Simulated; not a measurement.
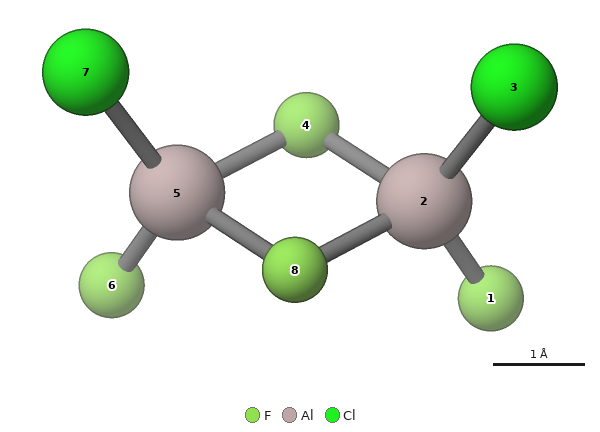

**Figure 1.** The starting structure (ball-and-stick view, seen at a tilt; atoms are numbered from 1 in the order of the input). Sticks mark near contacts. Bond lengths as drawn: Al–Cl 2.06 Å and Al–F 1.63 to 1.80 Å.

**Run report: Al₂Cl₂F₄, molecular dynamics**

Al₂Cl₂F₄, SMILES [F][Al-]1([Cl])[F+][Al-]([F])([Cl])[F+]1, computed with RKS PBE/def2-SVP.

The geometry comes from this level: PBE0-D4/def2-TZVP. Figures and captions count atoms from 1; the log counts them from 0 in places.

**Input file**
```yaml
crystal:
  periodic: [false, false, false]
  atoms:
    - {symbol: F, position_ang: [-0.150104, -1.266245, 2.277671]}
    - {symbol: Al, position_ang: [0.568415, -0.914732, 0.857666]}
    - {symbol: Cl, position_ang: [2.333642, -1.767805, 0.220019]}
    - {symbol: F, position_ang: [-0.667391, -0.848049, -0.453194]}
    - {symbol: Al, position_ang: [-0.689536, 0.931024, -0.743746]}
    - {symbol: F, position_ang: [-2.080514, 1.566141, -0.179782]}
    - {symbol: Cl, position_ang: [0.151773, 1.433642, -2.557563]}
    - {symbol: F, position_ang: [0.533725, 0.866034, 0.578908]}
basis:
  gaussian: {orbitals: def2-SVP}
hamiltonian: {xc: {name: PBE}}
md: {timestep: 2 fs, n_steps: 20, ensemble: nvt_nose_hoover, temperature: 500, initial_velocities: maxwell_boltzmann, seed: 767}
```

Run as:
```bash
dft run in.yaml --threads 4 --pin off --events-out ev --progress --plain --max-ram 11315MiB
```

**Log**
```
Functional definition: PBE
  name "PBE"
  cite "Perdew, Burke & Ernzerhof, Phys. Rev. Lett. 77, 3865 (1996) doi:10.1103/PhysRevLett.77.3865"
  parent pbe
  parameter kappa = 0.804
  parameter beta = 0.06672455060314922
  exchange = pbe_x(kappa = kappa, mu = beta*pi^2/3)
  correlation = pbe_c(beta = beta)
1368 factors; their error is unknown
mean field evaluation 1: about -49065.2000 eV, gradient 6.5e1 eV
mean field evaluation 2: about -49042.4769 eV, gradient 1.4e2 eV
mean field evaluation 4: about -49071.7048 eV, gradient 5.3e0 eV
mean field evaluation 8: about -49071.7461 eV, gradient 1.4e-1 eV
mean field evaluation 16: about -49071.6539 eV, gradient 6.7e-5 eV
mean field -49071.65391719 eV, -1803.3500194949 hartree, gradient 6.7e-5 eV, S^2 0.000000; 0 other end points of the search recorded, 0 dependent functions left out
the calculation of the forces begins
reference -49071.65396470 eV, -1803.3500212412 hartree; 48, 48 occupied and 80, 80 virtual orbitals, 1368 factors
md step     0: t =     0.00 fs  T =   500.0 K  F+E_penalty+E_count = -49071.65391719 eV  E_kin = 0.387780 eV  conserved = -49071.26613719 eV  (26 SCF iters)
these checks for a lower state are left out or cut short: starts, cluster_reference, orbital_swaps, neighbouring_geometries, increment
1368 factors; their error is unknown
mean field -49071.64533088 eV, -1803.3497039538 hartree, gradient 8.8e-5 eV, S^2 0.000000; 0 other end points of the search recorded, 0 dependent functions left out
[... from here on the field's lines of each further geometry are left out, up to the last ...]
md step     1: t =     2.00 fs  T =   489.3 K  F+E_penalty+E_count = -49071.64533088 eV  E_kin = 0.379493 eV  conserved = -49071.26583893 eV  (26 SCF iters)
md step     2: t =     4.00 fs  T =   467.8 K  F+E_penalty+E_count = -49071.62836245 eV  E_kin = 0.362844 eV  conserved = -49071.26552743 eV  (26 SCF iters)
md step     3: t =     6.00 fs  T =   441.5 K  F+E_penalty+E_count = -49071.60773364 eV  E_kin = 0.342416 eV  conserved = -49071.26535226 eV  (25 SCF iters)
md step     4: t =     8.00 fs  T =   414.0 K  F+E_penalty+E_count = -49071.58627816 eV  E_kin = 0.321087 eV  conserved = -49071.26528131 eV  (27 SCF iters)
md step     5: t =    10.00 fs  T =   387.2 K  F+E_penalty+E_count = -49071.56528837 eV  E_kin = 0.300280 eV  conserved = -49071.26519310 eV  (27 SCF iters)
md step     6: t =    12.00 fs  T =   363.0 K  F+E_penalty+E_count = -49071.54620295 eV  E_kin = 0.281497 eV  conserved = -49071.26503178 eV  (27 SCF iters)
md step     7: t =    14.00 fs  T =   344.4 K  F+E_penalty+E_count = -49071.53141739 eV  E_kin = 0.267073 eV  conserved = -49071.26486267 eV  (27 SCF iters)
md step     8: t =    16.00 fs  T =   334.4 K  F+E_penalty+E_count = -49071.52338060 eV  E_kin = 0.259355 eV  conserved = -49071.26479527 eV  (27 SCF iters)
md step     9: t =    18.00 fs  T =   334.2 K  F+E_penalty+E_count = -49071.52299940 eV  E_kin = 0.259203 eV  conserved = -49071.26488284 eV  (28 SCF iters)
md step    10: t =    20.00 fs  T =   341.9 K  F+E_penalty+E_count = -49071.52879411 eV  E_kin = 0.265180 eV  conserved = -49071.26509179 eV  (27 SCF iters)
md step    11: t =    22.00 fs  T =   353.2 K  F+E_penalty+E_count = -49071.53732317 eV  E_kin = 0.273933 eV  conserved = -49071.26534014 eV  (27 SCF iters)
md step    12: t =    24.00 fs  T =   362.8 K  F+E_penalty+E_count = -49071.54438570 eV  E_kin = 0.281337 eV  conserved = -49071.26555181 eV  (27 SCF iters)
md step    13: t =    26.00 fs  T =   365.8 K  F+E_penalty+E_count = -49071.54622861 eV  E_kin = 0.283678 eV  conserved = -49071.26568248 eV  (27 SCF iters)
md step    14: t =    28.00 fs  T =   359.0 K  F+E_penalty+E_count = -49071.54033069 eV  E_kin = 0.278437 eV  conserved = -49071.26571484 eV  (25 SCF iters)
md step    15: t =    30.00 fs  T =   341.3 K  F+E_penalty+E_count = -49071.52576980 eV  E_kin = 0.264677 eV  conserved = -49071.26564591 eV  (25 SCF iters)
md step    16: t =    32.00 fs  T =   313.6 K  F+E_penalty+E_count = -49071.50335112 eV  E_kin = 0.243181 eV  conserved = -49071.26547564 eV  (25 SCF iters)
md step    17: t =    34.00 fs  T =   279.1 K  F+E_penalty+E_count = -49071.47562937 eV  E_kin = 0.216479 eV  conserved = -49071.26521080 eV  (26 SCF iters)
md step    18: t =    36.00 fs  T =   243.3 K  F+E_penalty+E_count = -49071.44675496 eV  E_kin = 0.188673 eV  conserved = -49071.26488371 eV  (26 SCF iters)
md step    19: t =    38.00 fs  T =   212.6 K  F+E_penalty+E_count = -49071.42188984 eV  E_kin = 0.164847 eV  conserved = -49071.26456812 eV  (29 SCF iters)
the calculation of the forces begins
reference -49071.40603521 eV, -1803.3409100003 hartree; 48, 48 occupied and 80, 80 virtual orbitals, 1368 factors
1368 factors; their error is unknown
mean field evaluation 160: about -49039.5120 eV, gradient 1.4e2 eV
mean field -49071.40598778 eV, -1803.3409082574 hartree, gradient 8.4e-5 eV, S^2 0.000000; 1 other end points of the search recorded, 0 dependent functions left out
the calculation of the forces begins
reference -49071.40603521 eV, -1803.3409100003 hartree; 48, 48 occupied and 80, 80 virtual orbitals, 1368 factors
md step    20: t =    40.00 fs  T =   193.2 K  F+E_penalty+E_count = -49071.40598778 eV  E_kin = 0.149863 eV  conserved = -49071.26437184 eV  (29 SCF iters)
```

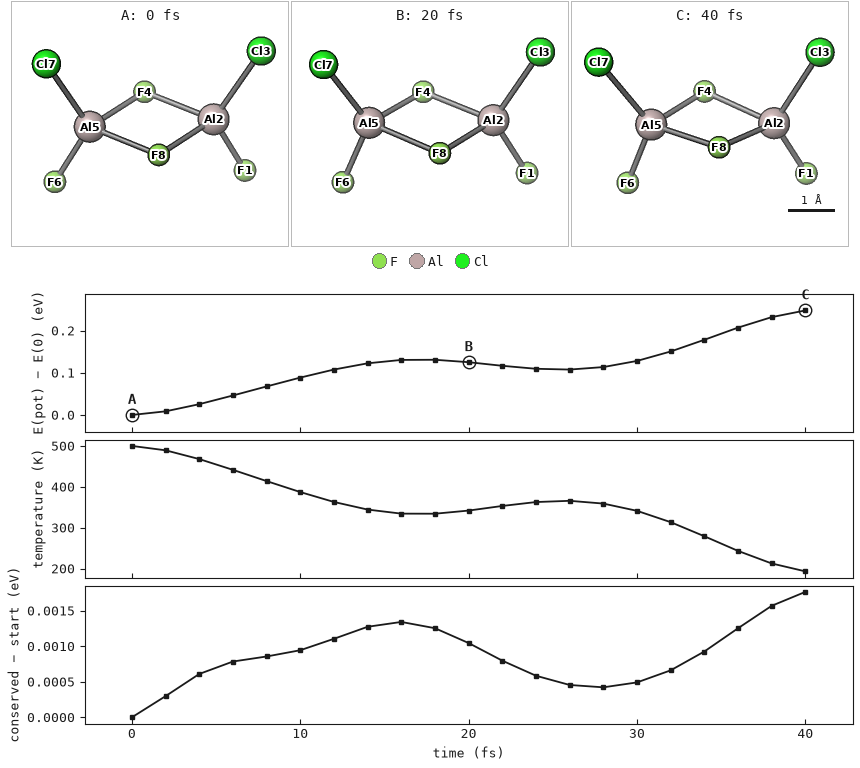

**Figure 2.** Frames of the molecular dynamics (ball-and-stick, seen at a tilt) above the curves, on which the letters mark them. The trajectory kept here has 21 frames over 40 fs. The temperature starts at 500 K, ranges from 193 to 500 K and averages 306 K over the second half. The potential energy ends 0.248 eV above its first value. The conserved quantity stays within 0.0018 eV. After an unweighted best fit of the last frame on the first, the root-mean-square displacement is 0.16 Å, and F6 has moved furthest (0.27 Å).

```
Total energy: -49071.40603521 eV, -1803.3409100003 hartree
Atom 0 at    -0.234569    -1.282371     2.365595 Å, force    -0.350070     0.011662     0.664440 eV/Å
Atom 1 at     0.487809    -0.905787     0.946130 Å, force     1.137404    -0.627186    -1.197162 eV/Å
Atom 2 at     2.310093    -1.730728     0.242095 Å, force    -0.431669     0.024113     0.297943 eV/Å
Atom 3 at    -0.735702    -0.900752    -0.444956 Å, force     0.401287     0.040283     0.167023 eV/Å
Atom 4 at    -0.637555     0.903918    -0.767102 Å, force     0.133574     0.507840    -2.105084 eV/Å
Atom 5 at    -2.027525     1.353050     0.016353 Å, force    -0.213089     0.443023    -0.051401 eV/Å
Atom 6 at     0.174803     1.572817    -2.711119 Å, force    -0.770246    -0.556024     1.570007 eV/Å
Atom 7 at     0.675135     0.844870     0.439477 Å, force     0.092808     0.156290     0.654235 eV/Å
Dipole moment:     0.033670     0.048013    -0.000378 e Å
```

**Trajectory as extended XYZ (Å, eV, eV/Å), 12 of the 21 frames kept, from step=0 to step=20**
```
8
Properties=species:S:1:pos:R:3:forces:R:3 step=0 time_fs=0.0 energy=-49071.65392 temperature=500.0
F    -0.1501   -1.2662    2.2777   -0.4921  -0.2452   0.9800
Al    0.5684   -0.9147    0.8577    0.5542  -0.2017  -0.3099
Cl    2.3336   -1.7678    0.2200    0.3683  -0.1846  -0.1219
F    -0.6674   -0.8480   -0.4532   -0.3951  -0.5640  -0.3397
Al   -0.6895    0.9310   -0.7437    0.3632   0.0785  -0.5530
F    -2.0805    1.5661   -0.1798   -0.9593   0.4404   0.3851
Cl    0.1518    1.4336   -2.5576    0.1655   0.1129  -0.3800
F     0.5337    0.8660    0.5789    0.3954   0.5639   0.3395
8
Properties=species:S:1:pos:R:3:forces:R:3 step=2 time_fs=4.0 energy=-49071.62836 temperature=467.8
F    -0.1550   -1.2681    2.2818   -0.6138  -0.3002   1.2036
Al    0.5566   -0.9204    0.8656    0.5796   0.2937  -0.7179
Cl    2.3273   -1.7602    0.2237    0.3689  -0.2225  -0.1305
F    -0.6866   -0.8525   -0.4531   -0.1573  -0.3414  -0.2276
Al   -0.6840    0.9330   -0.7758    0.7520  -0.4291   0.4084
F    -2.0577    1.5307   -0.1623   -1.3351   0.6400   0.5122
Cl    0.1461    1.4422   -2.5528    0.4335   0.2811  -1.0137
F     0.5664    0.8828    0.5756   -0.0276   0.0784  -0.0345
8
Properties=species:S:1:pos:R:3:forces:R:3 step=4 time_fs=8.0 energy=-49071.58628 temperature=414.0
F    -0.1647   -1.2723    2.2955   -0.4720  -0.2245   0.9069
Al    0.5479   -0.9245    0.8696    0.3371   0.5812  -0.5811
Cl    2.3226   -1.7535    0.2269    0.3820  -0.2606  -0.1452
F    -0.7071   -0.8598   -0.4548    0.1091  -0.1186  -0.1139
Al   -0.6744    0.9326   -0.8055    0.4642  -0.6510   1.4605
F    -2.0454    1.5004   -0.1408   -1.1329   0.5873   0.3945
Cl    0.1423    1.4520   -2.5524    0.6870   0.4484  -1.6032
F     0.5988    0.9002    0.5720   -0.3744  -0.3622  -0.3186
8
Properties=species:S:1:pos:R:3:forces:R:3 step=5 time_fs=10.0 energy=-49071.56529 temperature=387.2
F    -0.1711   -1.2752    2.3053   -0.3238  -0.1470   0.6038
Al    0.5444   -0.9254    0.8703    0.1553   0.6303  -0.3403
Cl    2.3208   -1.7506    0.2282    0.3834  -0.2742  -0.1507
F    -0.7172   -0.8639   -0.4561    0.2367  -0.0253  -0.0623
Al   -0.6684    0.9311   -0.8176    0.1608  -0.6509   1.9185
F    -2.0428    1.4871   -0.1288   -0.8734   0.4990   0.2563
Cl    0.1415    1.4576   -2.5547    0.7716   0.5094  -1.8056
F     0.6141    0.9080    0.5694   -0.5106  -0.5414  -0.4197
8
Properties=species:S:1:pos:R:3:forces:R:3 step=7 time_fs=14.0 energy=-49071.53142 temperature=344.4
F    -0.1856   -1.2816    2.3278    0.0185   0.0379  -0.0989
Al    0.5378   -0.9245    0.8706   -0.1860   0.5670   0.2642
Cl    2.3186   -1.7456    0.2304    0.3489  -0.2785  -0.1463
F    -0.7356   -0.8721   -0.4589    0.4578   0.1094   0.0309
Al   -0.6563    0.9253   -0.8330   -0.4285  -0.4743   2.4241
F    -2.0425    1.4632   -0.1034   -0.2826   0.3031  -0.0642
Cl    0.1424    1.4705   -2.5652    0.7839   0.5342  -1.8719
F     0.6412    0.9201    0.5614   -0.7119  -0.7989  -0.5380
8
Properties=species:S:1:pos:R:3:forces:R:3 step=9 time_fs=18.0 energy=-49071.52300 temperature=334.2
F    -0.2000   -1.2877    2.3497    0.2969   0.2054  -0.6802
Al    0.5303   -0.9204    0.8724   -0.3456   0.3462   0.7577
Cl    2.3178   -1.7419    0.2319    0.2387  -0.2418  -0.1090
F    -0.7504   -0.8795   -0.4615    0.6152   0.1706   0.1171
Al   -0.6464    0.9169   -0.8349   -0.7092  -0.1294   2.1944
F    -2.0445    1.4419   -0.0785    0.1642   0.1691  -0.3055
Cl    0.1466    1.4857   -2.5838    0.5655   0.3991  -1.4295
F     0.6627    0.9257    0.5491   -0.8257  -0.9193  -0.5450
8
Properties=species:S:1:pos:R:3:forces:R:3 step=11 time_fs=22.0 energy=-49071.53732 temperature=353.2
F    -0.2120   -1.2922    2.3662    0.4356   0.3160  -0.9827
Al    0.5208   -0.9143    0.8784   -0.2587   0.0384   0.9582
Cl    2.3181   -1.7392    0.2330    0.0546  -0.1668  -0.0360
F    -0.7602   -0.8855   -0.4631    0.7015   0.1685   0.1985
Al   -0.6405    0.9078   -0.8244   -0.6441   0.2751   1.3539
F    -2.0453    1.4219   -0.0560    0.3568   0.1301  -0.3961
Cl    0.1533    1.5026   -2.6085    0.2049   0.1490  -0.6512
F     0.6775    0.9239    0.5324   -0.8508  -0.9103  -0.4446
8
Properties=species:S:1:pos:R:3:forces:R:3 step=13 time_fs=26.0 energy=-49071.54623 temperature=365.8
F    -0.2206   -1.2942    2.3749    0.4193   0.3521  -0.9653
Al    0.5099   -0.9080    0.8898    0.0309  -0.2794   0.8155
Cl    2.3186   -1.7372    0.2340   -0.1642  -0.0732   0.0616
F    -0.7644   -0.8902   -0.4631    0.7219   0.1274   0.2674
Al   -0.6382    0.9001   -0.8063   -0.3807   0.6059   0.2447
F    -2.0434    1.4030   -0.0366    0.3128   0.1751  -0.3478
Cl    0.1608    1.5202   -2.6361   -0.1635  -0.1204   0.1722
F     0.6855    0.9148    0.5121   -0.7767  -0.7876  -0.2483
8
Properties=species:S:1:pos:R:3:forces:R:3 step=15 time_fs=30.0 energy=-49071.52577 temperature=341.3
F    -0.2258   -1.2933    2.3759    0.2608   0.3073  -0.6441
Al    0.4991   -0.9033    0.9058    0.4314  -0.5277   0.3532
Cl    2.3184   -1.7355    0.2352   -0.3600   0.0108   0.1640
F    -0.7627   -0.8939   -0.4610    0.6864   0.0784   0.3084
Al   -0.6381    0.8959   -0.7866   -0.0796   0.7692  -0.8218
F    -2.0389    1.3855   -0.0199    0.1134   0.2730  -0.2168
Cl    0.1677    1.5374   -2.6631   -0.4542  -0.3366   0.8389
F     0.6872    0.8993    0.4898   -0.5983  -0.5745   0.0182
8
Properties=species:S:1:pos:R:3:forces:R:3 step=16 time_fs=32.0 energy=-49071.50335 temperature=313.6
F    -0.2276   -1.2919    2.3743    0.1394   0.2570  -0.3910
Al    0.4946   -0.9020    0.9147    0.6401  -0.6066   0.0303
Cl    2.3177   -1.7347    0.2360   -0.4320   0.0409   0.2100
F    -0.7598   -0.8954   -0.4590    0.6505   0.0593   0.3125
Al   -0.6383    0.8954   -0.7782    0.0444   0.7809  -1.2708
F    -2.0363    1.3776   -0.0123   -0.0061   0.3276  -0.1446
Cl    0.1705    1.5454   -2.6754   -0.5618  -0.4157   1.0891
F     0.6862    0.8897    0.4785   -0.4744  -0.4434   0.1646
8
Properties=species:S:1:pos:R:3:forces:R:3 step=18 time_fs=36.0 energy=-49071.44675 temperature=243.3
F    -0.2305   -1.2877    2.3692   -0.1381   0.1249   0.1969
Al    0.4884   -0.9020    0.9323    0.9954  -0.6655  -0.6749
Cl    2.3150   -1.7328    0.2385   -0.4973   0.0637   0.2781
F    -0.7500   -0.8983   -0.4531    0.5462   0.0391   0.2758
Al   -0.6384    0.8977   -0.7673    0.1794   0.6915  -1.9066
F    -2.0312    1.3637    0.0022   -0.1932   0.4156  -0.0416
Cl    0.1742    1.5602   -2.6963   -0.7063  -0.5177   1.4260
F     0.6814    0.8679    0.4573   -0.1861  -0.1516   0.4464
8
Properties=species:S:1:pos:R:3:forces:R:3 step=20 time_fs=40.0 energy=-49071.40599 temperature=193.2
F    -0.2346   -1.2824    2.3656   -0.3501   0.0117   0.6644
Al    0.4878   -0.9058    0.9461    1.1374  -0.6272  -1.1972
Cl    2.3101   -1.7307    0.2421   -0.4317   0.0241   0.2979
F    -0.7357   -0.9008   -0.4450    0.4013   0.0403   0.1670
Al   -0.6376    0.9039   -0.7671    0.1336   0.5078  -2.1051
F    -2.0275    1.3531    0.0164   -0.2131   0.4430  -0.0514
Cl    0.1748    1.5728   -2.7111   -0.7702  -0.5560   1.5700
F     0.6751    0.8449    0.4395    0.0928   0.1563   0.6542
```

**Summary**

| quantity | value |
| --- | --- |
| outcome | finished |
| mean temperature over the second half | 306 K |
| trajectory | 20 steps, 40 fs |
| ensemble | nvt_nose_hoover |
| temperature in the input | 500 K |
| time step | 2 fs |
| potential energy (last step) | −49071.4060 eV |
| SCF solution under orbital rotations (last step) | stable |
| largest force (length of the vector) (last step) | 2.170 eV/Å |
| dipole moment (last step) | 0.28 D |
| hardware | 4 threads of Arm Neoverse V2, 23 GiB of memory available, shared host |
| wall time | 34 s (CPU time 2.1 min) |
| peak memory | 0.58 GiB |

So short a trajectory is not equilibrated. The temperature stays far from the 500 K of the thermostat over the second half: the run isn't equilibrated.
